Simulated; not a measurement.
**C₄H₁₀N₂Si: single points with varied inputs**

How do the results and run time of C₄H₁₀N₂Si respond when the settings are drawn wide?

Method: the settings change from run to run; program: unnamed code, Gaussian basis.

1 further run of the same task is left out (it didn't finish). Runs told in other sessions of the task aren't counted.

## Step 1: The relaxed structure

An earlier PBE0-D4 in a triple-zeta def2 set relaxation fixed the geometry.

17 atoms, charge 0, spin multiplicity 1.

Atoms are counted from 1 here; the program's logs count them from 0.

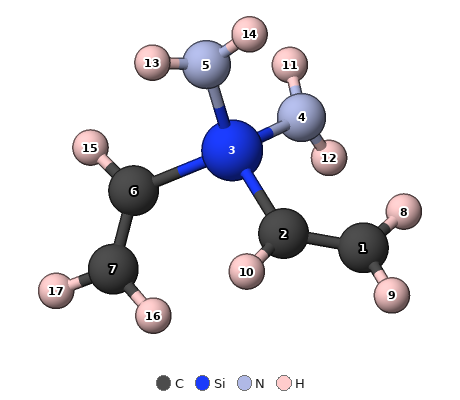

The structure; carbon dark grey, silicon blue, nitrogen light blue, hydrogen pink; atoms are numbered from 1 in the order of the file.

## Step 2: wB97X-V/def2-mTZVP

Input file in.yaml:

```yaml
crystal:
  periodic: [false, false, false]
  atoms:
    - {symbol: C, position_ang: [1.124542, -1.639266, 1.537715]}
    - {symbol: C, position_ang: [0.988324, -0.434902, 0.987930]}
    - {symbol: Si, position_ang: [-0.023771, -0.093039, -0.542512]}
    - {symbol: N, position_ang: [-1.009249, -1.480554, -0.785232]}
    - {symbol: N, position_ang: [0.850225, 0.095565, -2.010784]}
    - {symbol: C, position_ang: [-0.915116, 1.528650, -0.301114]}
    - {symbol: C, position_ang: [-1.018281, 2.161652, 0.865101]}
    - {symbol: H, position_ang: [0.619771, -2.508659, 1.125191]}
    - {symbol: H, position_ang: [1.748078, -1.814422, 2.410879]}
    - {symbol: H, position_ang: [1.537188, 0.389652, 1.443515]}
    - {symbol: H, position_ang: [-1.484372, -1.575829, -1.668708]}
    - {symbol: H, position_ang: [-1.573078, -1.837807, -0.030920]}
    - {symbol: H, position_ang: [1.205265, 1.004418, -2.259406]}
    - {symbol: H, position_ang: [1.474666, -0.633494, -2.317543]}
    - {symbol: H, position_ang: [-1.416780, 1.974532, -1.161177]}
    - {symbol: H, position_ang: [-0.552905, 1.773995, 1.767636]}
    - {symbol: H, position_ang: [-1.573607, 3.089108, 0.979630]}
basis:
  gaussian: {orbitals: def2-mTZVP}
hamiltonian: {xc: {name: wB97X-V}}
output: {forces: true}
```

Launch:

```console
$ dft run in.yaml --threads 4 --pin off --events-out ev --progress --plain --max-ram 11315MiB
```

The program printed (excerpt; [...] marks lines left out):

```text
Functional definition: wB97X-V
  name "wB97X-V"
  cite "Mardirossian & Head-Gordon, Phys. Chem. Chem. Phys. 16, 9904 (2014) doi:10.1039/C3CP54374A"
  cite "Becke, J. Chem. Phys. 107, 8554 (1997) doi:10.1063/1.475007"
  cite "Vydrov & Van Voorhis, J. Chem. Phys. 133, 244103 (2010) doi:10.1063/1.3521275"
[...]
      + integral(e_c_pw_opposite_spin*poly(b97_u_opposite, cos0, cos1)) + vv10(b, c)
1553 factors; integrals over basis functions are off by at most 1.1e-3 eV
460 factors; integrals over basis functions are off by at most 6.2e-6 eV
[...]
mean field -15168.13464357 eV, -557.4186668201 hartree, gradient 4.5e-5 eV, S^2 0.000000; 0 other end points of the search recorded, 0 dependent functions left out
[...]
reference -15168.13464112 eV, -557.4186667301 hartree; 31, 31 occupied and 135, 135 virtual orbitals, 1553 factors
Total energy: -15168.13464112 eV, -557.4186667301 hartree
Atom 0 at     1.124542    -1.639266     1.537715 Å, force     0.001541    -0.044015     0.016268 eV/Å
Atom 1 at     0.988324    -0.434902     0.987930 Å, force     0.065182     0.043724     0.096957 eV/Å
Atom 2 at    -0.023771    -0.093039    -0.542512 Å, force     0.007416     0.082455     0.091089 eV/Å
Atom 3 at    -1.009249    -1.480554    -0.785232 Å, force     0.025780    -0.154475    -0.005299 eV/Å
Atom 4 at     0.850225     0.095565    -2.010784 Å, force    -0.028953     0.003691    -0.137471 eV/Å
Atom 5 at    -0.915116     1.528650    -0.301114 Å, force    -0.063832     0.092338    -0.036603 eV/Å
Atom 6 at    -1.018281     2.161652     0.865101 Å, force    -0.004593     0.027242     0.041710 eV/Å
Atom 7 at     0.619771    -2.508659     1.125191 Å, force    -0.011574    -0.062904    -0.003104 eV/Å
Atom 8 at     1.748078    -1.814422     2.410879 Å, force     0.026454    -0.018462     0.043576 eV/Å
Atom 9 at     1.537188     0.389652     1.443515 Å, force     0.044656     0.037619     0.041106 eV/Å
Atom 10 at    -1.484372    -1.575829    -1.668708 Å, force    -0.098911    -0.038477    -0.151329 eV/Å
Atom 11 at    -1.573078    -1.837807    -0.030920 Å, force    -0.134364    -0.093767     0.119177 eV/Å
Atom 12 at     1.205265     1.004418    -2.259406 Å, force     0.088307     0.161100    -0.079202 eV/Å
Atom 13 at     1.474666    -0.633494    -2.317543 Å, force     0.123093    -0.119137    -0.078130 eV/Å
Atom 14 at    -1.416780     1.974532    -1.161177 Å, force    -0.031113     0.034196    -0.039732 eV/Å
Atom 15 at    -0.552905     1.773995     1.767636 Å, force     0.013497     0.001784     0.067852 eV/Å
Atom 16 at    -1.573607     3.089108     0.979630 Å, force    -0.022585     0.047088     0.013135 eV/Å
Dipole moment:    -0.003689     0.036564     0.003996 e Å
```

It took 12 s on 4 threads of Arm Neoverse V2, shared host; peak memory 0.65 GiB.

Largest force 0.203 eV/Å, dipole 0.18 D.

## Step 3: PBE-QIDH/6-31G

Set apart from the defaults: density fitting with cc-pVTZ-jkfit, relativity set to scalar.

in.yaml, as its differences from that of step 2:

```diff
@@ -21,4 +21,4 @@
 basis:
-  gaussian: {orbitals: def2-mTZVP}
-hamiltonian: {xc: {name: wB97X-V}}
+  gaussian: {orbitals: 6-31G, fitting: {mean_field: cc-pVTZ-jkfit}}
+hamiltonian: {xc: {name: PBE-QIDH}, pseudopotentials: {relativity: scalar}}
 output: {forces: true}
```

The command is unchanged.

The program printed (excerpt; [...] marks lines left out):

```text
Functional definition: PBE-QIDH
  name "PBE-QIDH"
  cite "Brémond, Sancho-García, Pérez-Jiménez & Adamo, J. Chem. Phys. 141, 031101 (2014) doi:10.1063/1.4890314"
  cite "Perdew, Burke & Ernzerhof, Phys. Rev. Lett. 77, 3865 (1996) doi:10.1103/PhysRevLett.77.3865"
[...]
895 factors; integrals over basis functions are off by at most 2.6e-3 eV
[...]
mean field -15155.39448163 eV, -556.9504745047 hartree, gradient 7.6e-6 eV, S^2 0.000000; 0 other end points of the search recorded, 0 dependent functions left out
11 core orbitals not correlated: weight in the atoms' cores, before any rotation towards them, 1.000 or more for the frozen orbitals, at most 0.000 for the correlated occupied ones
reference -15155.39449181 eV, -556.9504748786 hartree; 20, 20 occupied and 56, 56 virtual orbitals, 895 factors
second order -19.40629238 eV of doubles, -0.00000000 eV of singles
[...]
Atom 7 at     0.619771    -2.508659     1.125191 Å, force     0.050779     0.050892     0.046362 eV/Å
Atom 8 at     1.748078    -1.814422     2.410879 Å, force    -0.062271    -0.023351    -0.064795 eV/Å
Atom 9 at     1.537188     0.389652     1.443515 Å, force    -0.064677     0.012243    -0.101156 eV/Å
Atom 10 at    -1.484372    -1.575829    -1.668708 Å, force     0.210906    -0.170505    -0.107786 eV/Å
Atom 11 at    -1.573078    -1.837807    -0.030920 Å, force     0.179868    -0.207315     0.055586 eV/Å
Atom 12 at     1.205265     1.004418    -2.259406 Å, force    -0.204785     0.049767    -0.183289 eV/Å
Atom 13 at     1.474666    -0.633494    -2.317543 Å, force    -0.208460    -0.109909    -0.163718 eV/Å
Atom 14 at    -1.416780     1.974532    -1.161177 Å, force     0.072773    -0.116972     0.000114 eV/Å
Atom 15 at    -0.552905     1.773995     1.767636 Å, force    -0.050799     0.062161    -0.038947 eV/Å
Atom 16 at    -1.573607     3.089108     0.979630 Å, force     0.062235    -0.069381     0.029204 eV/Å
Dipole moment:    -0.003076     0.087960     0.066038 e Å
```

It took 4.2 s on 4 threads of Arm Neoverse V2, shared host.

Largest force 1.540 eV/Å, dipole 0.53 D.

## Step 4: PBE0/def2-TZVPP

Set apart from the defaults: charge +1, multiplicity 2.

in.yaml, as its differences from that of step 3:

```diff
@@ -21,4 +21,5 @@
 basis:
-  gaussian: {orbitals: 6-31G, fitting: {mean_field: cc-pVTZ-jkfit}}
-hamiltonian: {xc: {name: PBE-QIDH}, pseudopotentials: {relativity: scalar}}
-output: {forces: true}
+  gaussian: {orbitals: def2-TZVPP}
+total_charge: 1
+magnetization: {spin_polarized: true, initial_magnetization: 1}
+hamiltonian: {xc: {name: PBE0}}
```

Same command.

The program printed:

```text
Functional definition: PBE0
  name "PBE0"
  cite "Adamo & Barone, J. Chem. Phys. 110, 6158 (1999) doi:10.1063/1.478522"
  cite "Perdew, Burke & Ernzerhof, Phys. Rev. Lett. 77, 3865 (1996) doi:10.1103/PhysRevLett.77.3865"
  parent pbe
  parameter a = 0.25
  parameter kappa = 0.804
  parameter beta = 0.06672455060314922
  exchange = (1 - a)*pbe_x(kappa = kappa, mu = beta*pi^2/3) + a*exact_x
  correlation = pbe_c(beta = beta)
1911 factors; their error is unknown
mean field evaluation 1: about -15129.2771 eV, gradient 7.5e1 eV
mean field evaluation 2: about -15117.4634 eV, gradient 8.7e1 eV
mean field evaluation 4: about -15151.0358 eV, gradient 1.2e1 eV
mean field evaluation 8: about -15151.8262 eV, gradient 4.4e-1 eV
mean field evaluation 16: about -15151.8565 eV, gradient 1.8e-2 eV
mean field evaluation 32: about -15151.8565 eV, gradient 6.4e-5 eV
mean field -15151.85650806 eV, -556.8204563739 hartree, gradient 1.7e-5 eV, S^2 0.758398; 7 other end points of the search recorded, 0 dependent functions left out
reference -15151.85654387 eV, -556.8204576899 hartree; 31, 30 occupied and 337, 338 virtual orbitals, 1911 factors
Total energy: -15151.85654387 eV, -556.8204576899 hartree
```

Wall time 52 s (4 threads of Arm Neoverse V2, shared host); peak memory 1.8 GiB.

⟨S²⟩ 0.758.

## Step 5: BLYP/cc-pVTZ-DK

in.yaml, as its differences from that of step 4:

```diff
@@ -21,5 +21,4 @@
 basis:
-  gaussian: {orbitals: def2-TZVPP}
-total_charge: 1
-magnetization: {spin_polarized: true, initial_magnetization: 1}
-hamiltonian: {xc: {name: PBE0}}
+  gaussian: {orbitals: cc-pVTZ-DK}
+hamiltonian: {xc: {name: BLYP}}
+output: {forces: true}
```

The command is unchanged.

The program printed (excerpt; [...] marks lines left out):

```text
Functional definition: BLYP
  name "BLYP"
  cite "Becke, Phys. Rev. A 38, 3098 (1988) doi:10.1103/PhysRevA.38.3098"
  cite "Lee, Yang & Parr, Phys. Rev. B 37, 785 (1988) doi:10.1103/PhysRevB.37.785"
[...]
1885 factors; their error is unknown
[...]
mean field -15189.08657546 eV, -558.1886361153 hartree, gradient 1.8e-5 eV, S^2 0.000000; 0 other end points of the search recorded, 0 dependent functions left out
[...]
reference -15189.08701714 eV, -558.1886523471 hartree; 31, 31 occupied and 323, 323 virtual orbitals, 1885 factors
Total energy: -15189.08701714 eV, -558.1886523471 hartree
Relativity: scalar
Atom 0 at     1.124542    -1.639266     1.537715 Å, force     0.096778    -0.400256     0.236457 eV/Å
Atom 1 at     0.988324    -0.434902     0.987930 Å, force     0.080106     0.291500     0.020096 eV/Å
[...]
Atom 7 at     0.619771    -2.508659     1.125191 Å, force    -0.038733    -0.128226    -0.008942 eV/Å
Atom 8 at     1.748078    -1.814422     2.410879 Å, force     0.081474    -0.062470     0.120008 eV/Å
Atom 9 at     1.537188     0.389652     1.443515 Å, force     0.070967     0.105479     0.048785 eV/Å
Atom 10 at    -1.484372    -1.575829    -1.668708 Å, force    -0.196518    -0.057249    -0.278449 eV/Å
Atom 11 at    -1.573078    -1.837807    -0.030920 Å, force    -0.210164    -0.148768     0.226535 eV/Å
Atom 12 at     1.205265     1.004418    -2.259406 Å, force     0.145196     0.291561    -0.116038 eV/Å
Atom 13 at     1.474666    -0.633494    -2.317543 Å, force     0.242418    -0.221261    -0.130492 eV/Å
Atom 14 at    -1.416780     1.974532    -1.161177 Å, force    -0.072796     0.058911    -0.123054 eV/Å
Atom 15 at    -0.552905     1.773995     1.767636 Å, force     0.032744    -0.000285     0.124701 eV/Å
Atom 16 at    -1.573607     3.089108     0.979630 Å, force    -0.073487     0.128236     0.050675 eV/Å
Dipole moment:    -0.005480     0.005707    -0.066165 e Å
```

It took 6.5 s on 4 threads of Arm Neoverse V2, shared host; peak memory 0.64 GiB.

Largest force 0.475 eV/Å, dipole 0.32 D.

## Step 6: B2PLYP/def2-SVP

This run has relativity set to none.

in.yaml, as its differences from that of step 5:

```diff
@@ -21,4 +21,4 @@
 basis:
-  gaussian: {orbitals: cc-pVTZ-DK}
-hamiltonian: {xc: {name: BLYP}}
+  gaussian: {orbitals: def2-SVP}
+hamiltonian: {xc: {name: B2PLYP}, pseudopotentials: {relativity: none}}
 output: {forces: true}
```

The command is unchanged.

The program printed (excerpt; [...] marks lines left out):

```text
Functional definition: B2PLYP
  name "B2PLYP"
  cite "Grimme, J. Chem. Phys. 124, 034108 (2006) doi:10.1063/1.2148954"
  cite "Becke, Phys. Rev. A 38, 3098 (1988) doi:10.1103/PhysRevA.38.3098"
  cite "Lee, Yang & Parr, Phys. Rev. B 37, 785 (1988) doi:10.1103/PhysRevB.37.785"
[...]
1554 factors; integrals over basis functions are off by at most 1.3e-3 eV
[...]
mean field -15141.12279526 eV, -556.4259997041 hartree, gradient 6.1e-6 eV, S^2 0.000000; 0 other end points of the search recorded, 0 dependent functions left out
11 core orbitals not correlated: weight in the atoms' cores, before any rotation towards them, 1.000 or more for the frozen orbitals, at most 0.000 for the correlated occupied ones
reference -15141.12298560 eV, -556.4260066990 hartree; 20, 20 occupied and 121, 121 virtual orbitals, 1554 factors
second order -32.15262438 eV of doubles, -0.00000000 eV of singles
[...]
Atom 7 at     0.619771    -2.508659     1.125191 Å, force    -0.133619    -0.223278    -0.099766 eV/Å
Atom 8 at     1.748078    -1.814422     2.410879 Å, force     0.160885    -0.061080     0.229431 eV/Å
Atom 9 at     1.537188     0.389652     1.443515 Å, force     0.142307     0.195219     0.121063 eV/Å
Atom 10 at    -1.484372    -1.575829    -1.668708 Å, force    -0.158820    -0.040014    -0.271739 eV/Å
Atom 11 at    -1.573078    -1.837807    -0.030920 Å, force    -0.189501    -0.125777     0.232245 eV/Å
Atom 12 at     1.205265     1.004418    -2.259406 Å, force     0.129295     0.279223    -0.088016 eV/Å
Atom 13 at     1.474666    -0.633494    -2.317543 Å, force     0.208921    -0.222317    -0.105347 eV/Å
Atom 14 at    -1.416780     1.974532    -1.161177 Å, force    -0.125539     0.115666    -0.212103 eV/Å
Atom 15 at    -0.552905     1.773995     1.767636 Å, force     0.110556    -0.083027     0.240187 eV/Å
Atom 16 at    -1.573607     3.089108     0.979630 Å, force    -0.143073     0.247662     0.042540 eV/Å
Dipole moment:    -0.008736     0.003042    -0.069178 e Å
```

Wall time 10 s (4 threads of Arm Neoverse V2, shared host); peak memory 0.56 GiB.

Largest force 0.551 eV/Å, dipole 0.34 D.

(Continued in part 2 of 2.)
